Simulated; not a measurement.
Single-point calculation, with input and output: CAlCl2N

- system: CAlCl2N (AlCl2(CN))
- method: RKS PBE0-D4/def2-TZVP

The geometry comes from this level: r2SCAN-D4/def2-SVP. Figures and captions count atoms from 1; the log counts them from 0 in places.

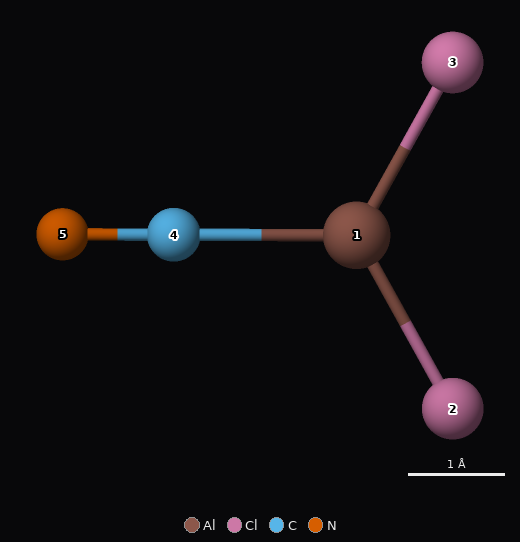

Fig. 1: The structure as given in the input (ball-and-stick view, seen on its broad side; atoms are numbered from 1 in the order of the input). Sticks mark near contacts. Bond lengths as drawn: Al–C 1.92 Å, Al–Cl 2.08 Å and C–N 1.17 Å.

### Input file
```yaml
crystal:
  periodic: [false, false, false]
  atoms:
    - {symbol: Al, position_ang: [0.298199, 0.517922, 0.006887]}
    - {symbol: Cl, position_ang: [2.373734, 0.484741, 0.056473]}
    - {symbol: Cl, position_ang: [-0.773712, 2.296029, -0.020149]}
    - {symbol: C, position_ang: [-0.657983, -1.144161, -0.014707]}
    - {symbol: N, position_ang: [-1.240239, -2.154521, -0.028505]}
basis:
  gaussian: {orbitals: def2-TZVP, initial_orbitals: start.molden}
hamiltonian: {xc: pbe0, dispersion: d4}
scf: {omitted_lower_state_checks: [starts]}
output: {forces: true, orbitals: {seedname: orbitals}}
```

Run on 4 threads of Arm Neoverse V1, 95 GiB of memory available, shared host.

Launch command:
```bash
dft run in.yaml --threads 4 --pin off --events-out ev --progress --plain --max-ram 3916MiB
```

### Output
```
Functional definition: PBE0
  name "PBE0"
  cite "Adamo & Barone, J. Chem. Phys. 110, 6158 (1999) doi:10.1063/1.478522"
  cite "Perdew, Burke & Ernzerhof, Phys. Rev. Lett. 77, 3865 (1996) doi:10.1103/PhysRevLett.77.3865"
  parent pbe
  parameter a = 0.25
  parameter kappa = 0.804
  parameter beta = 0.06672455060314922
  exchange = (1 - a)*pbe_x(kappa = kappa, mu = beta*pi^2/3) + a*exact_x
  correlation = pbe_c(beta = beta)
these checks for a lower state are left out or cut short: starts
1150 factors; their error is unknown
mean field evaluation 1: about -34157.0133 eV, gradient 1.7e2 eV
mean field evaluation 2: about -34160.2480 eV, gradient 4.0e0 eV
mean field evaluation 4: about -34160.3893 eV, gradient 2.1e-1 eV
mean field evaluation 8: about -34160.3893 eV, gradient 6.4e-6 eV
mean field -34160.38931488 eV, -1255.3711525782 hartree, gradient 6.4e-6 eV, S^2 0.000000; 0 other end points of the search recorded, 0 dependent functions left out
the calculation of the forces begins
reference -34160.38934319 eV, -1255.3711536188 hartree; 30, 30 occupied and 143, 143 virtual orbitals, 1150 factors
Total energy: -34160.51764539 eV, -1255.3758686374 hartree
Atom 0 at     0.298199     0.517922     0.006887 Å, force     0.079504     0.137618     0.001972 eV/Å
Atom 1 at     2.373734     0.484741     0.056473 Å, force    -0.268079    -0.008312    -0.006380 eV/Å
Atom 2 at    -0.773712     2.296029    -0.020149 Å, force     0.127593    -0.235914     0.003253 eV/Å
Atom 3 at    -0.657983    -1.144161    -0.014707 Å, force    -0.718872    -1.245393    -0.017715 eV/Å
Atom 4 at    -1.240239    -2.154521    -0.028505 Å, force     0.779853     1.352001     0.018871 eV/Å
Dipole moment:     0.238878     0.414706     0.005597 e Å
Checks for a lower state left out: starts
```

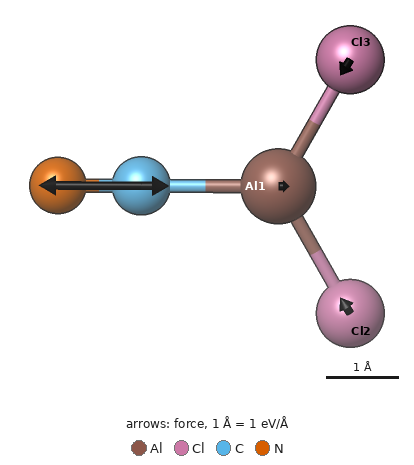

Fig. 2: Forces on the atoms as black arrows (ball-and-stick view, seen at a tilt; atoms are numbered from 1 in the order of the input). The largest act on N5 (1.56 eV/Å); C4 (1.44 eV/Å). The geometry is not a stationary point of this energy.

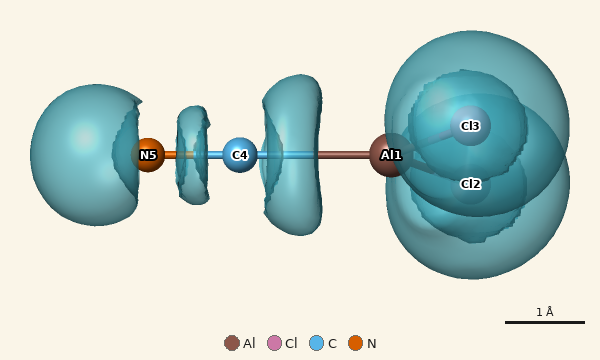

Fig. 3: Isosurface of the ELF at 0.8 (cyan), seen from the side. Only the valence region is drawn (cores and ρ < 0.01 e/Å³ removed). Profiles from the grid: C–N (1.17 Å): the ELF peaks at about 0.90 between the atoms (a multiple bond by its length, whose ELF region spreads away from the axis).

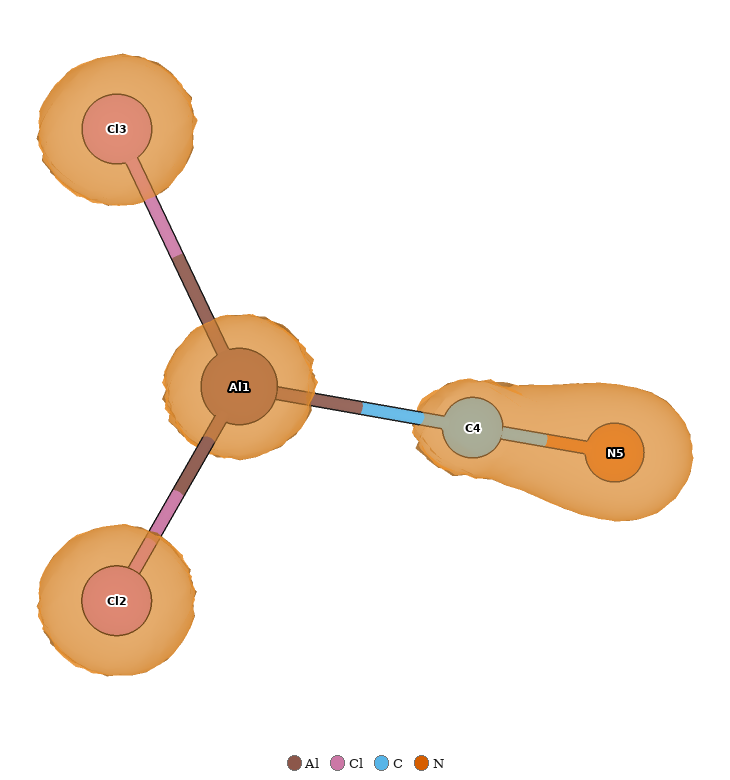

Fig. 4: Isosurface of the electron density at 2 e/Å³ (orange), seen at an oblique angle. At this value the surface falls into four separate pieces. It is pinched off along the C–Al (1.92 Å) and Al–Cl (2.08 Å) contacts. On the grid the lowest density along these lines, outside the cores, is 3.3 e/Å³ (C–N, 1.17 Å), 0.64 e/Å³ (C–Al, 1.92 Å) and 0.58 e/Å³ (Al–Cl, 2.08 Å).

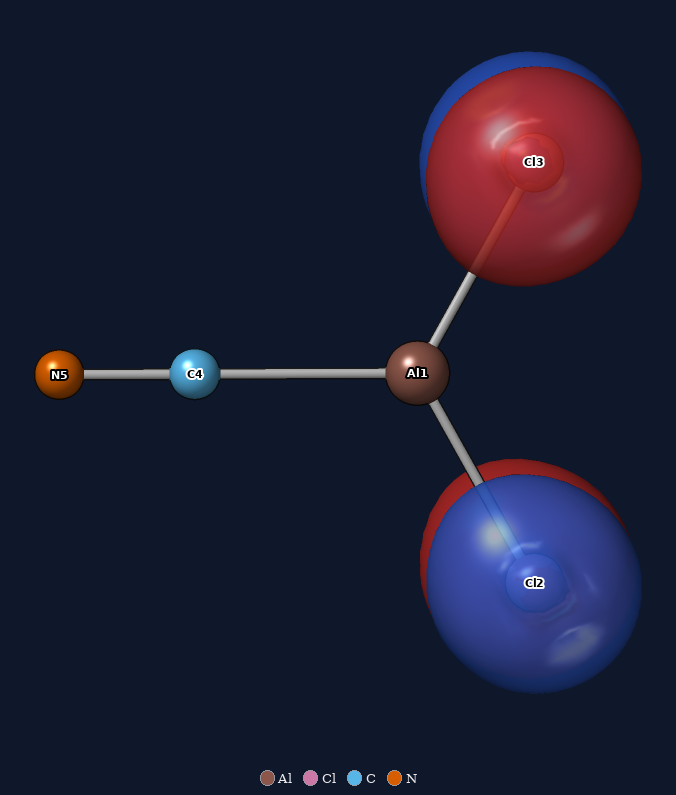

Fig. 5: One frontier orbital at ±0.15 Å⁻³ᐟ² (red and blue are the two phases), seen face on. The HOMO−1, at −10.17 eV.

### Key numbers

| quantity | value |
| --- | --- |
| outcome | converged |
| total energy | −34160.5176 eV |
| mean-field energy | −34160.3893 eV |
| dispersion energy | −0.1283 eV |
| SCF solution under orbital rotations | stable |
| HOMO | −9.87 eV |
| LUMO | −2.38 eV |
| largest force (length of the vector) | 1.561 eV/Å |
| dipole moment | 2.30 D |
| wall time | 2.7 s (CPU time 10 s) |
| peak memory | 0.41 GiB |
